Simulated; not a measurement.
# How far exchange reaches in EuCd₂P₂

EuCd₂P₂ in the trigonal space group P3̄m1, with a = 4.340 Å and c = 7.133 Å. The couplings belong to the ferromagnetic state, calculated with the LDA+U functional (a plane-wave cutoff of 420 eV and 10 × 10 × 6 k-points), with U = 6 eV on Eu f; the moments are 6.88 μB on Eu, counted near the atoms alone. They come from small turns of the moments, whose directions were held while everything else could respond. J is defined by E = −Σ J(ij) e(i)·e(j), with unit vectors along the moments and each pair counted twice, so positive values favour parallel moments.

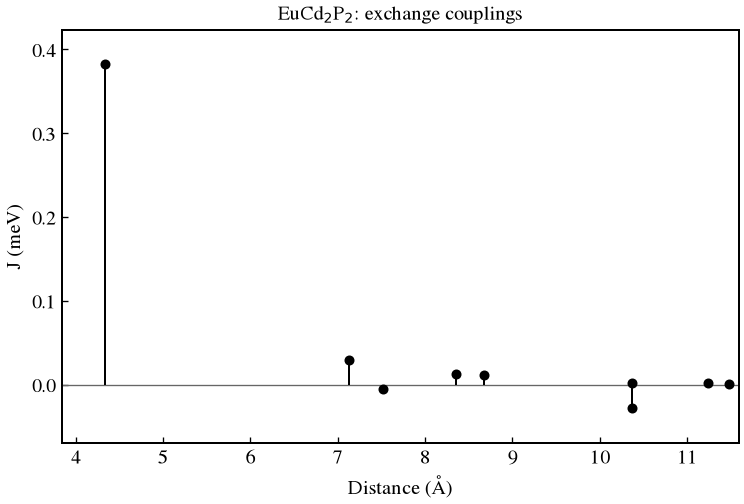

The couplings that matter (means where pairs at one distance differ), and how the neighbours point in this state:

| distance (Å) | parallel neighbours | antiparallel neighbours | J (meV) |
| --- | --- | --- | --- |
| 4.34 | 6 | 0 | 0.38 |
| 7.13 | 2 | 0 | 0.03 |
| 8.35 | 12 | 0 | 0.01 |
| 8.68 | 6 | 0 | 0.01 |
| 10.36 | 12 | 0 | −0.01 |

## Read from the plot

1. What is the strongest coupling?
2. Add up the couplings of one atom, with a plus sign for parallel and a minus sign for antiparallel neighbours. Which ordering temperature does mean-field theory give?

## Answers

1. Pairs Eu–Eu at 4.34 Å (6 neighbours) have the strongest coupling: 0.38 meV, which favours parallel moments.
2. The sum is 2.40 meV. Mean-field theory for classical spins gives T = 2 × 2.40 meV / (3 k_B) = 19 K. Couplings too weak for the table change this by less than one percent, and fluctuations bring the real transition of such a model lower.

As a check, another collinear order lies 2.93 meV a magnetic atom higher in a self-consistent run, and 3.02 meV by the couplings. The real crystal has ferromagnetic layers that alternate in direction below about 11 K (arXiv:2203.12739); in the state computed here all layers are parallel. The cell is a computed one from the Materials Project, not a measured one.

Measured cost of the runs behind these results (LDA+U, spin-polarised, EuCd2P2, cutoff 420 eV), all on 4 threads of Arm Neoverse V1, shared host:

| run | atoms | k-mesh | wall time |
| --- | --- | --- | --- |
| SCF | 10 | 10×5×6 | 48 s |
| SCF, exchange couplings and bands, from a saved state | 5 | 10×10×6 | 12 min |

Each time is that of one step. Some steps read the files of earlier runs, which need not all be listed here.
